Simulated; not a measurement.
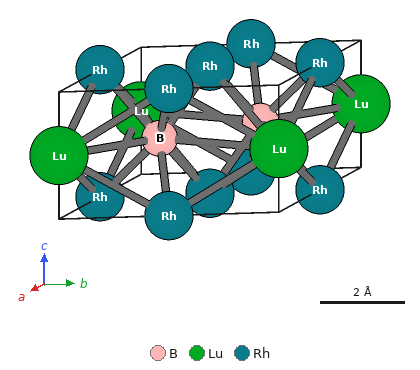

The structure (ball-and-stick view of the cell of the calculation, seen slightly off an axis). An atom can appear more than once, as a periodic image.

# LuRh$_{3}$B$_{2}$: single-point calculation

System: LuRh$_{3}$B$_{2}$ (6 atoms in the cell).
Method: DFT, PBEsol, plane waves, PAW, spin-polarised.

The structure derives from a Materials Project entry.

**Input file**
```yaml
crystal:
  lattice:
    - [5.3125429568, 2.8e-09, 0.0]
    - [-2.6562714809, 4.6007971579, 0.0]
    - [0.0, 0.0, 3.111404763]
  atoms:
    - { symbol: B, position: [0.3333333333, 0.6666666667, 0.5] }
    - { symbol: B, position: [0.6666666667, 0.3333333333, 0.5] }
    - { symbol: Lu, position: [0.0, 0.0, 0.5] }
    - { symbol: Rh, position: [0.5, 0.5, 0.0] }
    - { symbol: Rh, position: [0.5, 0.0, 0.0] }
    - { symbol: Rh, position: [0.0, 0.5, 0.0] }
basis:
  ecutwfc: 420
kpoints:
  mp_grid: { grid: [9, 9, 10] }
hamiltonian:
  xc: pbesol
scf:
  occupations: { method: gaussian, width: 0.2 }
  n_extra_bands: 4
output:
  forces: true
  eigenvalues: true
  stress: true
magnetization:
  spin_polarized: true
```

Command:
```bash
dft run input.yaml --threads 8 --pin off --max-ram 14336MiB --backend cpu --events-out ev --progress --plain --runs-dir out
```

**Log**
```
scf.n_extra_bands = 4 over 41 filled bands (N_el = 82.0): the run solves 45 bands
Engine: dft, aarch64-unknown-linux-gnu
Pseudopotentials: kind: paw
Pseudopotential: B, paw, valence charge 3, recommended cutoff 420 eV (normal), B.paw
Pseudopotential: Lu, paw, valence charge 25, recommended cutoff 420 eV (normal), Lu.paw
Pseudopotential: Rh, paw, valence charge 17, recommended cutoff 420 eV (normal), Rh.paw
Functional definition: PBEsol
  exchange = pbesol_x
  correlation = pbesol_c
Crystal: 6 atoms, lattice volume = 76.049 Å³
Basis set: ecut = 420 eV, 1493 PW (Γ), exchange–correlation on 72×72×48 points (8 copies of the dense FFT grid, shifted against one another)
Bands: 45, of which v1, the nominal top of the filled ones, is band 41 counted from 1 (40 counted from 0)
Symmetry: 24 space group operations
Space group: P6/mmm (ITA 191), of the structure as read, at distance tolerance 4.2e-5 Å
k-points: 72 of 810
Non-local potential: B, projectors of the file, l = 0: 2, l = 1: 2, l = 2: 1
Non-local potential: Lu, projectors of the file, l = 0: 3, l = 1: 2, l = 2: 2, l = 3: 3
Non-local potential: Rh, projectors of the file, l = 0: 3, l = 1: 2, l = 2: 2, l = 3: 1
PAW form: soft (Blöchl's): semilocal exchange-correlation on the pseudo side does not see the compensation charge
PAW frozen core: B, regenerated for the run's functional, and the local potential with it (the file was generated under x = pbe(κ = 0.804, μ = 0.2195149727645171), c = pbe(β = 0.06672455060314922))
PAW frozen core: Lu, regenerated for the run's functional, and the local potential with it (the file was generated under x = pbe(κ = 0.804, μ = 0.2195149727645171), c = pbe(β = 0.06672455060314922))
PAW frozen core: Rh, regenerated for the run's functional, and the local potential with it (the file was generated under x = pbe(κ = 0.804, μ = 0.2195149727645171), c = pbe(β = 0.06672455060314922))
PAW one-centre angular grid: B, 110 points (default); XC on 64 Gauss nodes
PAW one-centre angular grid: Lu, 590 points (default); XC on 64 Gauss nodes
PAW one-centre angular grid: Rh, 590 points (default); XC on 64 Gauss nodes
Initial density: superposition of atomic densities (chi_scale 0.1, normalization cell, long waves kept (reshape's long-wave potential 0.00 eV rms))
Initial wavefunctions: pseudopotential atomic-orbital guess
Functional: x = pbesol(κ = 0.804, μ = 0.12345679012345678), c = pbesol(β = 0.046)
SCF iter   1: F=—  HF=-33955.626057 eV  |F-HF|=—  |Δ(HF+E_count)|=         —  Δρ=1.55e-1 (↑1.55e-1 ↓1.55e-1)  dr2=1.43e2  dr2_m=0.00e0  M=0.000 μB ∫|m|=0.000 μB  β_m=0.30  ethr=3.10e-3  ⟨swp⟩=4.7  Hψ=12557  notcnv=0
preconditioner: auto → Kerker (q_TF=auto, 2.763 Å⁻¹)  [metal: Δε(μ)=0.002 eV  Ē_g=7.589 eV  σ=0.200 eV  W_gap=0.01  n_scr=32 (ndim 8)  ℏωp=30.1 eV  f_vac=0.000  D(μ)=5.00/eV (n_scr^D=56)]
spin=Collinear: Kerker preconditioning applied to the charge; magnetization (m = ρ↑ − ρ↓) channel mixes plain (no charge-response kernel on spin).
SCF iter   2: F=—  HF=-33939.377256 eV  |F-HF|=—  |Δ(HF+E_count)|=    1.62e1  Δρ=4.95e-2 (↑4.95e-2 ↓4.95e-2)  dr2=1.44e1  dr2_m=0.00e0  M=0.000 μB ∫|m|=0.000 μB  β_m=0.36  ethr=3.10e-3  ⟨swp⟩=5.1  Hψ=9310  notcnv=0
SCF iter   3: F=—  HF=-33933.705932 eV  |F-HF|=—  |Δ(HF+E_count)|=    5.67e0  Δρ=5.37e-2 (↑5.21e-2 ↓5.37e-2)  dr2=2.55e0  dr2_m=1.66e0  M=4.304 μB ∫|m|=4.304 μB  ethr=3.10e-3  ⟨swp⟩=2.9  Hψ=6436  notcnv=0
Mixer restart at iter 3: flushing history
SCF iter   4: F=—  HF=-33936.852152 eV  |F-HF|=—  |Δ(HF+E_count)|=         —  Δρ=4.55e-2 (↑3.97e-2 ↓4.55e-2)  dr2=9.88e-1  dr2_m=1.03e0  M=0.740 μB ∫|m|=0.759 μB  β_m=0.36  ethr=3.10e-3  ⟨swp⟩=4.2  Hψ=13387  notcnv=0  defer=13
SCF iter   5: F=—  HF=-33937.110323 eV  |F-HF|=—  |Δ(HF+E_count)|=   2.58e-1  Δρ=3.40e-2 (↑2.67e-2 ↓3.40e-2)  dr2=3.14e-1  dr2_m=5.48e-1  M=0.475 μB ∫|m|=0.502 μB  β_m=0.68  ethr=1.20e-3  ⟨swp⟩=2.2  Hψ=12734  notcnv=0
SCF iter   6: F=—  HF=-33937.642339 eV  |F-HF|=—  |Δ(HF+E_count)|=   5.32e-1  Δρ=8.56e-3 (↑8.56e-3 ↓4.63e-3)  dr2=1.25e-1  dr2_m=1.19e-2  M=0.071 μB ∫|m|=0.097 μB  β_m=0.54  ethr=3.83e-4  ⟨swp⟩=3.0  Hψ=15747  notcnv=0
SCF iter   7: F=—  HF=-33937.488353 eV  |F-HF|=—  |Δ(HF+E_count)|=   1.54e-1  Δρ=3.96e-3 (↑3.32e-3 ↓3.96e-3)  dr2=1.48e-2  dr2_m=2.91e-3  M=0.023 μB ∫|m|=0.053 μB  β_m=0.67  ethr=1.52e-4  ⟨swp⟩=3.1  Hψ=16858  notcnv=0
Mixer restart at iter 7: flushing history
SCF iter   8: F=—  HF=-33937.490503 eV  |F-HF|=—  |Δ(HF+E_count)|=         —  Δρ=1.06e-3 (↑1.06e-3 ↓1.06e-3)  dr2=3.52e-3  dr2_m=0.00e0  M=0.000 μB ∫|m|=0.000 μB  β_m=0.67  ethr=1.80e-5  ⟨swp⟩=7.7  Hψ=11115  notcnv=0
SCF iter   9: F=—  HF=-33937.489882 eV  |F-HF|=—  |Δ(HF+E_count)|=   6.21e-4  Δρ=1.00e-3 (↑1.00e-3 ↓1.00e-3)  dr2=2.19e-3  dr2_m=0.00e0  M=0.000 μB ∫|m|=0.000 μB  β_m=0.57  ethr=4.29e-6  ⟨swp⟩=3.1  Hψ=7174  notcnv=0
SCF iter  10: F=—  HF=-33937.488849 eV  |F-HF|=—  |Δ(HF+E_count)|=   1.03e-3  Δρ=2.50e-4 (↑2.50e-4 ↓2.50e-4)  dr2=1.67e-4  dr2_m=0.00e0  M=0.000 μB ∫|m|=0.000 μB  β_m=0.57  ethr=2.68e-6  ⟨swp⟩=3.0  Hψ=6787  notcnv=0
SCF iter  11: F=—  HF=-33937.488634 eV  |F-HF|=—  |Δ(HF+E_count)|=   2.15e-4  Δρ=1.68e-4 (↑1.68e-4 ↓1.68e-4)  dr2=1.03e-4  dr2_m=0.00e0  M=0.000 μB ∫|m|=0.000 μB  β_m=0.56  ethr=2.04e-7  ⟨swp⟩=3.0  Hψ=6527  notcnv=0
SCF iter  12: F=—  HF=-33937.488618 eV  |F-HF|=—  |Δ(HF+E_count)|=   1.58e-5  Δρ=5.95e-5 (↑5.95e-5 ↓5.95e-5)  dr2=1.12e-5  dr2_m=0.00e0  M=0.000 μB ∫|m|=0.000 μB  β_m=0.78  ethr=1.26e-7  ⟨swp⟩=2.0  Hψ=5866  notcnv=0
SCF iter  13: F=—  HF=-33937.488625 eV  |F-HF|=—  |Δ(HF+E_count)|=   6.60e-6  Δρ=1.74e-5 (↑1.74e-5 ↓1.74e-5)  dr2=7.93e-7  dr2_m=0.00e0  M=0.000 μB ∫|m|=0.000 μB  β_m=0.89  ethr=1.36e-8  ⟨swp⟩=3.0  Hψ=6866  notcnv=0
SCF iter  14: F=-33937.488625 eV  HF=-33937.488625 eV  |F-HF|=1.45e-8  |Δ(HF+E_count)|=   3.17e-8  Δρ=3.82e-6 (↑3.82e-6 ↓3.82e-6)  dr2=3.68e-8  dr2_m=0.00e0  M=0.000 μB ∫|m|=0.000 μB  ethr=1.22e-10  ⟨swp⟩=7.0  Hψ=20968  notcnv=0
SCF 1 converged in 14 iterations: F = -33937.488625 eV  dr2 = 3.68e-8
  greatest PAW one-centre occupation: 1.000 electrons in one spin orbital (limit 2), on the Rh atom at site 4 (counted from 0), in its partial waves of l = 0
```

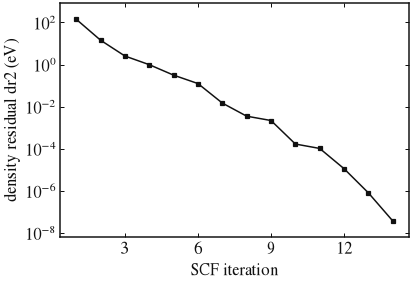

Convergence of the self-consistent field: density residual dr2 against the SCF iteration. The residual falls at every step.

```
SCF converged after 14 iterations
Magnetization: 0.0000 μB (41.0000 up, 41.0000 down)
Absolute magnetization: 0.0000 μB (∫|ρ↑−ρ↓|)
Spin contamination: 0.0000 ħ² per cell (⟨S²⟩ above its minimum at these occupations)
Per-site moments (μB) at R_I (Å): [(0.0, 0.9011152860052407), (0.0, 0.9011152860052406), (0.0, 1.265219218805423), (0.0, 0.9011152860052409), (0.0, 0.9011152860052407), (0.0, 0.9011152860052406)]
Free energy (F): -33937.488625 eV
Harris-Foulkes:  -33937.488625 eV  (|F-HF|=1.45e-8)
Internal energy: -33937.450572 eV  (E = F + TS)
E sigma→0 (E₀):  -33937.469598 eV
Entropy (-TS):   -0.038053 eV (-6.342 meV/atom)
Fermi energy:    19.430008 eV
--- Per-component energies (eV) ---
  E_band       = -194.225507
  E_kinetic    = 2240.969778
  E_local      = -11411.898050  (includes V_loc(G=0)·N_el)
  E_nonlocal   = 1672.605182
  E_hartree    = 4474.349739
  E_xc         = -946.457078
  E_vxc        = -1173.222624  (∫ρ·V_xc dr)
  E_paw        = -17977.945967  (= ΣΔE_a)
  E_vpaw       = -471.392036  (= ΣTr[D̂ρ^β])
  E_aug_tail   = 0.002394  (compensation charges beyond the density's cutoff)
  E_ewald      = -11991.126759
  E_core_change = 2.050189  (= ΣΔE_core)
  E_smearing   = -0.038053  (= −TS)
  E_closure    = 0.000000  (closes the sum)
  Σ components = -33937.488625   (vs F -33937.488625, Δ=0.00e0)
--- Forces (eV/Å), atoms counted from 1 ---
  atom   1  B      0.00000000     0.00000000     0.00000000
  atom   2  B     -0.00000000    -0.00000000     0.00000000
  atom   3  Lu    -0.00000000    -0.00000000     0.00000000
  atom   4  Rh     0.00000000    -0.00000000     0.00000000
  atom   5  Rh    -0.00000000     0.00000000     0.00000000
  atom   6  Rh     0.00000000    -0.00000000     0.00000000
  max |Σ_I F_I| component: 1.85e-17 eV/Å
--- Stress (GPa, compression-positive) ---
        0.151218       0.000000       0.000000
       -0.000000       0.151218       0.000000
        0.000000       0.000000      -0.369754
  P = ⅓ Tr σ = -0.0224 GPa (-0.224 kbar)
--- Band table (eV; the first three rows and the last of 144) ---
  k-point 0 ↑: bands = ["-59.2554", "-59.1859", "-59.1859", "-36.4982", "-27.7270", "-27.2742", "-27.2742", "-27.1939", "-27.1171", "-27.1171", "-26.9285", "-26.9285", "-26.8000", "-7.1737", "-7.1737", "-6.9637", "8.5378", "12.9796", "12.9796", "13.2822", "13.3699", "13.4314", "14.1688", "14.6794", "14.6794", "14.7547", "14.7812", "14.7812", "14.7946", "14.8647", "15.1043", "15.1043", "16.5087", "16.5087", "17.8431", "17.8431", "18.3001", "18.3001", "18.3694", "18.3694", "18.5745", "20.2631", "20.4813", "20.5443", "21.9627"]
  k-point 1 ↑: bands = ["-59.2548", "-59.1853", "-59.1853", "-36.4945", "-27.7259", "-27.2732", "-27.2732", "-27.2034", "-27.1259", "-27.1259", "-26.9277", "-26.9277", "-26.7994", "-7.1669", "-7.1669", "-7.0353", "8.7041", "12.3585", "13.1619", "13.1619", "13.4054", "14.2584", "14.3974", "14.6843", "14.6843", "14.7408", "14.7700", "14.7700", "14.7924", "14.9081", "15.1916", "15.1916", "16.0263", "16.0263", "17.8810", "17.8810", "18.0978", "18.0978", "18.4953", "18.9351", "18.9351", "20.1459", "20.2662", "21.0082", "21.8438"]
  k-point 2 ↑: bands = ["-59.2534", "-59.1839", "-59.1839", "-36.4847", "-27.7231", "-27.2704", "-27.2704", "-27.2282", "-27.1489", "-27.1489", "-26.9258", "-26.9258", "-26.7977", "-7.2186", "-7.1490", "-7.1490", "9.1814", "11.5134", "13.3823", "13.6558", "13.6558", "14.5550", "14.6910", "14.6910", "14.7093", "14.7632", "14.7632", "14.7863", "14.7901", "15.2453", "15.2453", "15.4436", "15.4436", "15.5971", "17.8413", "17.8413", "17.9829", "17.9829", "18.2968", "19.4830", "19.4830", "19.6484", "20.2743", "21.4606", "21.4606"]
  k-point 71 ↓: bands = ["-59.2150", "-59.2150", "-59.1803", "-36.4587", "-27.4577", "-27.4577", "-27.2515", "-27.2515", "-27.2087", "-27.1725", "-27.0148", "-26.8939", "-26.8939", "-7.6627", "-7.0968", "-7.0968", "11.1713", "11.1713", "13.4746", "13.4746", "13.7838", "14.6514", "14.7309", "14.7309", "14.7312", "14.7312", "14.7393", "14.7876", "15.2868", "15.2868", "15.4654", "15.5639", "15.5639", "15.6160", "17.5635", "17.8176", "17.8176", "18.0190", "18.0190", "18.8770", "18.8781", "18.8781", "19.7560", "20.9804", "23.4735"]
```

**Results in brief**

```csv
quantity,value
outcome,converged
space group (tolerance 0.01 Å),P6/mmm (191)
electrons treated,82
free energy,−33937.4886 eV
Fermi energy,19.430 eV
gap on the k-point mesh,none (metallic)
net moment of the cell,0.00 μB
integrated absolute moment,0.00 μB
pressure,−0.02 GPa
largest force (length of the vector),under 0.001 eV/Å
hardware,"8 threads of Arm Neoverse V1, 24 GiB of memory available, shared host"
wall time,6.2 s (CPU time 43 s)
peak memory,0.72 GiB
```

**Notes**

Settings chosen away from the usual ones: magnetization set to {"spin_polarized": true}; scf.n_extra_bands set to 4; scf.occupations.width set to 0.2 (from 0.05). These settings are looser than, or depart from, a standard set-up, so the numbers are not reference values for this system. The program warns: spin is on but no starting moments are given.
